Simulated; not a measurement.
**Run report: CH$_{2}$BOSi, single-point calculation**

- system: CH$_{2}$BOSi, multiplicity 2
- method: UKS B3LYP-D4/def2-TZVPP

The geometry comes from this level: PBE0-D4/def2-TZVP.

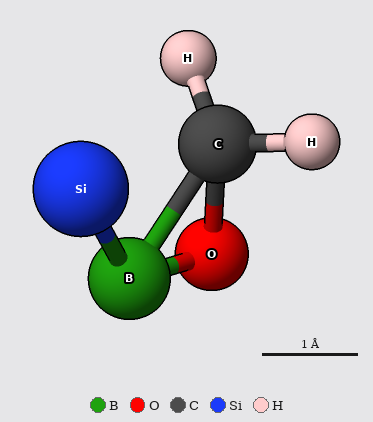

*The structure (ball-and-stick view, seen at a tilt).*

Bond lengths as drawn: B–C 1.69 Å, B–O 1.31 Å, B–Si 1.89 Å, C–H 1.09 Å and C–O 1.52 Å.

### The input
```yaml
crystal:
  periodic: [false, false, false]
  atoms:
    - {symbol: B, position_ang: [0.253348, 0.269259, -0.629886]}
    - {symbol: O, position_ang: [1.006789, 0.420483, 0.428412]}
    - {symbol: C, position_ang: [-0.422339, 0.287960, 0.922009]}
    - {symbol: Si, position_ang: [-1.613986, 0.042708, -0.850065]}
    - {symbol: H, position_ang: [-0.699191, 1.213710, 1.416695]}
    - {symbol: H, position_ang: [-0.491298, -0.609233, 1.529186]}
basis:
  gaussian: {orbitals: def2-TZVPP}
magnetization: {spin_polarized: true, initial_magnetization: 1}
hamiltonian: {xc: {name: B3LYP}, dispersion: d4}
```

Machine: 2 threads of Arm Neoverse V2, 23 GiB of memory available, shared host.

Launched with:
```bash
dft run in.yaml --threads 2 --pin off --events-out ev --progress --plain --max-ram 4352MiB
```

### Output
```
Functional definition: B3LYP
  name "B3LYP"
  cite "Stephens, Devlin, Chabalowski & Frisch, J. Phys. Chem. 98, 11623 (1994) doi:10.1021/j100096a001"
  cite "Becke, Phys. Rev. A 38, 3098 (1988) doi:10.1103/PhysRevA.38.3098"
  cite "Lee, Yang & Parr, Phys. Rev. B 37, 785 (1988) doi:10.1103/PhysRevB.37.785"
  cite "Vosko, Wilk & Nusair, Can. J. Phys. 58, 1200 (1980) doi:10.1139/p80-159"
  parameter a0 = 0.2
  parameter ax = 0.72
  parameter ac = 0.81
  exchange = (1 - a0 - ax)*slater_x + ax*b88_x + a0*exact_x
  correlation = (1 - ac)*vwn_rpa_c + ac*lyp_c
909 factors; their error is unknown
mean field evaluation 1: about -11662.5646 eV, gradient 4.0e1 eV
mean field evaluation 2: about -11619.9782 eV, gradient 9.9e1 eV
mean field evaluation 4: about -11669.6474 eV, gradient 1.1e1 eV
mean field evaluation 8: about -11670.1005 eV, gradient 1.4e-1 eV
mean field evaluation 16: about -11670.1099 eV, gradient 1.4e-3 eV
mean field -11670.10988520 eV, -428.8686279966 hartree, gradient 2.1e-5 eV, S^2 0.754359; 0 other end points of the search recorded, 0 dependent functions left out
reference -11670.11010350 eV, -428.8686360189 hartree; 18, 17 occupied and 145, 146 virtual orbitals, 909 factors
Total energy: -11670.31916333 eV, -428.8763188258 hartree
```

### Results in brief

- outcome: converged
- total energy: −11670.3192 eV
- mean-field energy: −11670.1101 eV
- dispersion energy: −0.2091 eV
- ⟨S²⟩: 0.754
- SCF solution under orbital rotations: stable
- wall time: 4.4 s (CPU time 8.6 s)
- peak memory: 0.36 GiB
